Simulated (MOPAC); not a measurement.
# C10H8O (2-naphthol) at MNDOD

Aim: the adiabatic ionisation energy of C10H8O (2-naphthol) at MNDOD, from 2 runs. 

Program for the calculation: MOPAC 23.2.5.

3 further runs of the same task are left out: 3 set aside as unsound or not needed.

**The experiment to reproduce.**

CRC Handbook of Chemistry and Physics quotes, for the gas at 298.15 K: heat of formation -7.1 kcal/mol.

The runs below are set against these values where they give the same quantity.

### Step 1. Starting point

C10H8O: 19 atoms, total charge 0, spin state singlet. SMILES: `Oc1ccc2ccccc2c1`. All atoms were displaced at random from a relaxed shape. The run starts from this shape.

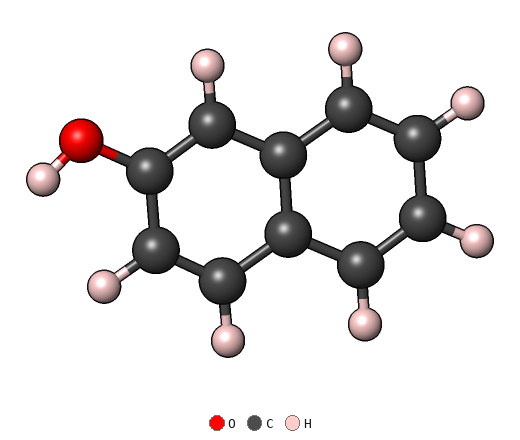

The structure, seen from a chosen angle (oxygen red, carbon dark grey, hydrogen pink).

### Step 2. A geometry optimisation at MNDOD

File job.mop:

```
MNDOD EF GRADIENTS DISP PRECISE GNORM=0.05 CYCLES=300 AUX(PRECISION=6) THREADS=1
C10H8O optimise

O      3.486821     0.413462     0.854569
C      2.222979     0.293906     0.347860
C      1.992920     0.383732    -1.053149
C      0.759986     0.243179    -1.575471
C     -0.340474     0.002028    -0.712918
C     -1.678545    -0.129830    -1.229296
C     -2.709809    -0.347812    -0.372895
C     -2.498006    -0.440095     1.040325
C     -1.230321    -0.316100     1.531778
C     -0.136349    -0.095005     0.681366
C      1.179147     0.061513     1.193637
H      4.107139     0.568306     0.150262
H      2.859699     0.550291    -1.726849
H      0.572353     0.315061    -2.629997
H     -1.841459    -0.050730    -2.277689
H     -3.711048    -0.475216    -0.759048
H     -3.336187    -0.617547     1.687313
H     -1.079766    -0.396929     2.589788
H      1.352414    -0.001005     2.243235
```

Run with:

```sh
$ mopac job.mop
```

job.out:

```text
MOPAC v23.2.5
MNDOD CALCULATION RESULTS
[...]
 *  GNORM      - EXIT WHEN GRADIENT NORM DROPS BELOW 0.050
[...]
           Empirical Formula: C10 H8 O  =    19 atoms
      MOLECULAR POINT GROUP   :   Cs
[...]
 CYCLE:     1 TIME:   0.008 TIME LEFT:  2.00D  GRAD.:   122.251 HEAT: -2.283447
[...]
 CYCLE:    39 TIME:   0.008 TIME LEFT:  2.00D  GRAD.:     0.041 HEAT: -9.340622
[...]
     SCF FIELD WAS ACHIEVED
[...]
                              SUM =         -9.34062 KCAL/MOL = FINAL HEAT OF FORMATION
          TOTAL ENERGY            =      -1713.29045 EV
          ELECTRONIC ENERGY       =      -8224.97281 EV
          CORE-CORE REPULSION     =       6511.68237 EV
          COSMO AREA              =        177.65 SQUARE ANGSTROMS
          COSMO VOLUME            =        178.25 CUBIC ANGSTROMS
          GRADIENT NORM           =          0.04131          =       0.00948 PER ATOM
          IONIZATION POTENTIAL    =          8.416157 EV
          HOMO LUMO ENERGIES (EV) =         -8.416 -0.385
          NO. OF FILLED LEVELS    =         27
          MOLECULAR WEIGHT        =        144.1726         POINT GROUP:  Cs
[...]
                             CARTESIAN COORDINATES
   1    O        3.512559474     0.419302121     0.875176526
   2    C        2.273038481     0.291508704     0.331252472
   3    C        2.043831331     0.385034528    -1.090011590
   4    C        0.764650323     0.248111792    -1.590108687
   5    C       -0.359225400     0.011769858    -0.725690104
   6    C       -1.700319132    -0.133586282    -1.226950334
   7    C       -2.759053378    -0.360136923    -0.368863194
   8    C       -2.534391333    -0.454344209     1.039703583
   9    C       -1.259084625    -0.319392342     1.553171781
  10    C       -0.131444617    -0.081904752     0.687620882
  11    C        1.201715292     0.062101375     1.199355665
  12    H        4.184570294     0.576021693     0.225727298
  13    H        2.877240502     0.563460398    -1.770904603
[...]
              NET ATOMIC CHARGES AND DIPOLE CONTRIBUTIONS
  ATOM NO.   TYPE          CHARGE      No. of ELECS.   s-Pop       p-Pop
    1          O          -0.248284        6.2483     1.80592     4.44237
    2          C           0.103640        3.8964     1.19427     2.70209
    3          C          -0.123705        4.1237     1.20943     2.91428
    4          C          -0.000762        4.0008     1.20776     2.79300
    5          C          -0.071977        4.0720     1.19018     2.88180
    6          C          -0.029980        4.0300     1.20886     2.82112
    7          C          -0.068342        4.0683     1.20931     2.85903
    8          C          -0.047072        4.0471     1.20992     2.83716
    9          C          -0.051465        4.0515     1.20981     2.84166
   10          C          -0.005087        4.0051     1.19029     2.81480
   11          C          -0.082042        4.0820     1.20465     2.87739
   12          H           0.192271        0.8077     0.80773
[...]
 DIPOLE           X         Y         Z       TOTAL
 POINT-CHG.    -0.111     0.043    -0.622     0.633
 HYBRID         0.252     0.105    -0.755     0.803
 SUM            0.141     0.148    -1.377     1.392
[...]
 * JOB ENDED NORMALLY *
[...]
```

Wall time 0.28 s (1 thread of Arm Neoverse V1, shared host).

The path in brief:

| step | energy from the first frame kept (eV) | largest force (eV/Å) |
| --- | --- | --- |
| 0 | 0.0000 | 2.8552 |
| 2 | -0.1593 | 2.1025 |
| 4 | -0.2564 | 1.0220 |
| 6 | -0.2645 | 1.0381 |
| 8 | -0.2736 | 1.0774 |
| 10 | -0.2968 | 0.3040 |
| 12 | -0.3009 | 0.2353 |
| 14 | -0.3036 | 0.1308 |
| 16 | -0.3048 | 0.0625 |
| 18 | -0.3055 | 0.0995 |
| 20 | -0.3058 | 0.0541 |
| 22 | -0.3055 | 0.1587 |
| 24 | -0.3059 | 0.0577 |
| 26 | -0.3059 | 0.0468 |
| 28 | -0.3060 | 0.0133 |
| 30 | -0.3060 | 0.0121 |
| 32 | -0.3060 | 0.0062 |
| 34 | -0.3060 | 0.0041 |
| 36 | -0.3060 | 0.0018 |
| 38 | -0.3060 | 0.0006 |

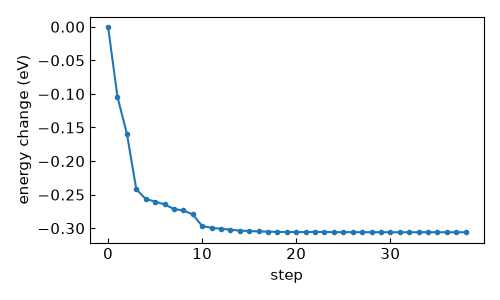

Energy along the run.

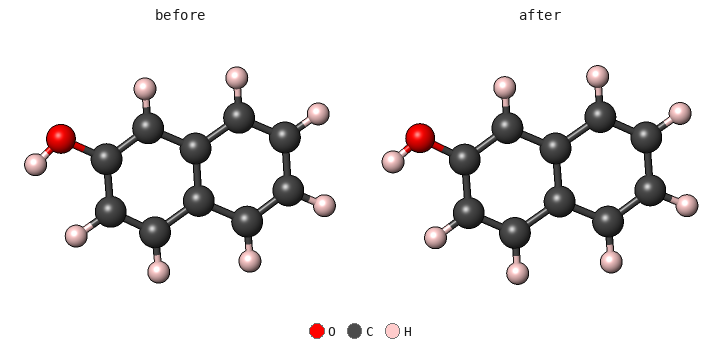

Before and after, at one scale.

After the run. Some bond lengths: O1–C2 1.360 Å, C2–C3 1.443 Å, C3–C4 1.380 Å, C4–C5 1.437 Å, C5–C6 1.439 Å, C6–C7 1.382 Å, C7–C8 1.429 Å, C8–C9 1.381 Å, C5–C10 1.435 Å, C9–C10 1.441 Å, C2–C11 1.398 Å, C10–C11 1.435 Å, O1–H12 0.948 Å, C3–H13 1.091 Å, C4–H14 1.092 Å, C6–H15 1.091 Å. Some angles: O1–C2–C3 122.2°, O1–C2–C11 117.8°, C3–C2–C11 120.0°, C2–C3–C4 119.9°, C3–C4–C5 121.5°, C4–C5–C6 122.4°, C4–C5–C10 118.6°, C6–C5–C10 119.0°, C5–C6–C7 121.0°, C6–C7–C8 120.2°.

### Step 3. The doublet cation: a geometry optimisation at MNDOD

File c10h8o.mop:

```
MNDOD GNORM=0.05 CYCLES=300 CHARGE=1 DISP UHF AUX(PRECISION=9) THREADS=1
job C10H8O

O 3.512559 1 0.419302 1 0.875177 1
C 2.273038 1 0.291509 1 0.331252 1
C 2.043831 1 0.385035 1 -1.090012 1
C 0.764650 1 0.248112 1 -1.590109 1
C -0.359225 1 0.011770 1 -0.725690 1
C -1.700319 1 -0.133586 1 -1.226950 1
C -2.759053 1 -0.360137 1 -0.368863 1
C -2.534391 1 -0.454344 1 1.039704 1
C -1.259085 1 -0.319392 1 1.553172 1
C -0.131445 1 -0.081905 1 0.687621 1
C 1.201715 1 0.062101 1 1.199356 1
H 4.184570 1 0.576022 1 0.225727 1
H 2.877241 1 0.563460 1 -1.770905 1
H 0.599867 1 0.320631 1 -2.667129 1
H -1.876638 1 -0.062747 1 -2.301633 1
H -3.774150 1 -0.469522 1 -0.751795 1
H -3.384035 1 -0.634023 1 1.699612 1
H -1.095833 1 -0.392676 1 2.629602 1
H 1.364869 1 -0.010247 1 2.275578 1
```

Run with:

```sh
$ mopac c10h8o.mop
```

c10h8o.out, cut to the lines that bear on the results:

```text
MOPAC v23.2.5
MNDOD CALCULATION RESULTS
[...]
 *  GNORM      - EXIT WHEN GRADIENT NORM DROPS BELOW 0.050
[...]
           Empirical Formula: C10 H8 O  =    19 atoms
      MOLECULAR POINT GROUP   :   Cs
[...]
 CYCLE:     1 TIME:   0.062 TIME LEFT:  2.00D  GRAD.:   167.000 HEAT:  171.7497
[...]
 CYCLE:    37 TIME:   0.000 TIME LEFT:  2.00D  GRAD.:     0.044 HEAT:  165.9888
[...]
     SCF FIELD WAS ACHIEVED
[...]
                              SUM =        165.98881 KCAL/MOL = FINAL HEAT OF FORMATION
          TOTAL ENERGY            =      -1705.68759 EV
          ELECTRONIC ENERGY       =      -8197.26304 EV
          CORE-CORE REPULSION     =       6491.57544 EV
          COSMO AREA              =        177.96 SQUARE ANGSTROMS
          COSMO VOLUME            =        178.85 CUBIC ANGSTROMS
          GRADIENT NORM           =          0.04387          =       0.01007 PER ATOM
          IONIZATION POTENTIAL    =         13.541709 EV
          ALPHA SOMO LUMO (EV)    =        -13.542 -5.795
          BETA  SOMO LUMO (EV)    =        -13.799 -7.015
          NO. OF ALPHA ELECTRONS  =         27
          NO. OF BETA  ELECTRONS  =         26
          MOLECULAR WEIGHT        =        144.1726         POINT GROUP:  Cs
[...]
                             CARTESIAN COORDINATES
[...]
              NET ATOMIC CHARGES AND DIPOLE CONTRIBUTIONS
  ATOM NO.   TYPE          CHARGE      No. of ELECS.   s-Pop       p-Pop
    1          O          -0.148237        6.1482     1.78899     4.35924
    2          C           0.308926        3.6911     1.22150     2.46957
    3          C          -0.217030        4.2170     1.21437     3.00266
    4          C           0.164814        3.8352     1.22339     2.61179
    5          C          -0.088613        4.0886     1.19909     2.88952
    6          C           0.042812        3.9572     1.22019     2.73700
    7          C          -0.003615        4.0036     1.22441     2.77921
    8          C          -0.027733        4.0277     1.21860     2.80913
    9          C           0.000265        3.9997     1.22191     2.77782
   10          C          -0.028330        4.0283     1.19334     2.83499
   11          C           0.008117        3.9919     1.22936     2.76252
   12          H           0.260104        0.7399     0.73990
[...]
                    (S**2)  =    1.237461
[...]
 * JOB ENDED NORMALLY *
[...]
```

Wall time 0.38 s (1 thread of Arm Neoverse V1, shared host).

The path in brief:

| step | energy from the first frame kept (eV) | largest force (eV/Å) |
| --- | --- | --- |
| 0 | 0.0000 | 4.1765 |
| 2 | -0.2131 | 0.9336 |
| 4 | -0.2383 | 0.3276 |
| 6 | -0.2437 | 0.2073 |
| 8 | -0.2462 | 0.3233 |
| 10 | -0.2489 | 0.0937 |
| 12 | -0.2492 | 0.1257 |
| 14 | -0.2496 | 0.0512 |
| 16 | -0.2496 | 0.0746 |
| 18 | -0.2495 | 0.1047 |
| 20 | -0.2496 | 0.0952 |
| 22 | -0.2498 | 0.0422 |
| 24 | -0.2498 | 0.0362 |
| 26 | -0.2498 | 0.0076 |
| 28 | -0.2498 | 0.0110 |
| 30 | -0.2498 | 0.0037 |
| 32 | -0.2498 | 0.0021 |
| 34 | -0.2498 | 0.0016 |
| 36 | -0.2498 | 0.0009 |

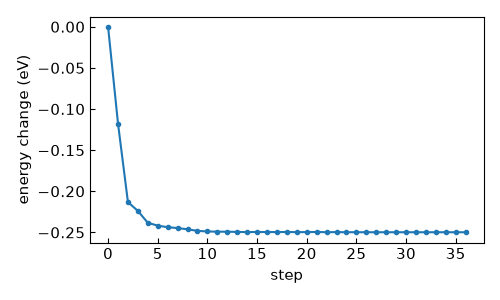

Energy along the run.

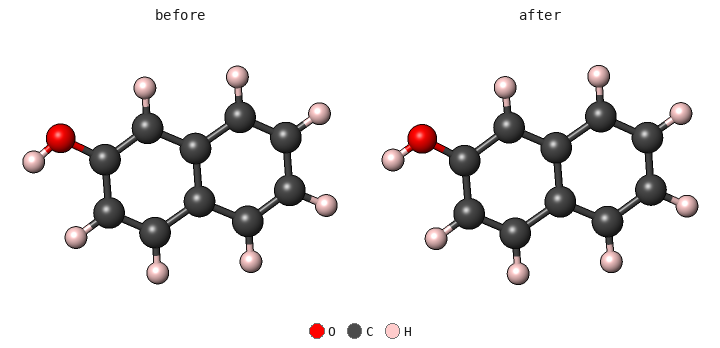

Before and after, at one scale.

After the run. Some bond lengths: O1–C2 1.317 Å, C2–C3 1.444 Å, C3–C4 1.379 Å, C4–C5 1.457 Å, C5–C6 1.411 Å, C6–C7 1.422 Å, C7–C8 1.416 Å, C8–C9 1.409 Å, C5–C10 1.463 Å, C9–C10 1.444 Å, C2–C11 1.463 Å, C10–C11 1.412 Å, O1–H12 0.955 Å, C3–H13 1.092 Å, C4–H14 1.094 Å, C6–H15 1.092 Å. Some angles: O1–C2–C3 124.0°, O1–C2–C11 116.2°, C3–C2–C11 119.7°, C2–C3–C4 119.9°, C3–C4–C5 122.0°, C4–C5–C6 122.2°, C4–C5–C10 118.4°, C6–C5–C10 119.4°, C5–C6–C7 121.0°, C6–C7–C8 120.2°.

### Step 4. What came out

At MNDOD:

| quantity | value |
| --- | --- |
| run 1, MNDOD: total energy at the end | -62.96226 Eh |
| run 1, MNDOD: dipole moment | 1.39 D |
| run 1, MNDOD: HOMO energy | -8.42 eV |
| run 1, MNDOD: LUMO energy | -0.39 eV |
| run 1, MNDOD: HOMO–LUMO gap | 8.03 eV |
| run 1, MNDOD: heat of formation | -9.3 kcal/mol |
| doublet cation: total energy at the end | -62.68286 Eh |
| doublet cation: HOMO energy (over α and β) | -13.54 eV |
| doublet cation: LUMO energy (over α and β) | -7.01 eV |
| doublet cation: heat of formation | 166.0 kcal/mol |
| doublet cation: ⟨S²⟩ | 1.237 |
| adiabatic ionisation energy (to the doublet cation, no zero-point term) | 7.603 eV |

**Reading.** The adiabatic ionisation energy (to the doublet cation, no zero-point term) is 7.60 eV (175 kcal/mol). The optimisation (run 1, MNDOD) took 38 steps and changed the energy by -0.306 eV. The measured heat of formation at 298 K is -7.1 kcal/mol (CRC Handbook of Chemistry and Physics); the method is off by -2.2 kcal/mol. ⟨S²⟩ (doublet cation) is 1.24 where a pure doublet has 0.75: the reference is spin-contaminated. The optimisation (doublet cation) took 36 steps and changed the energy by -0.250 eV.
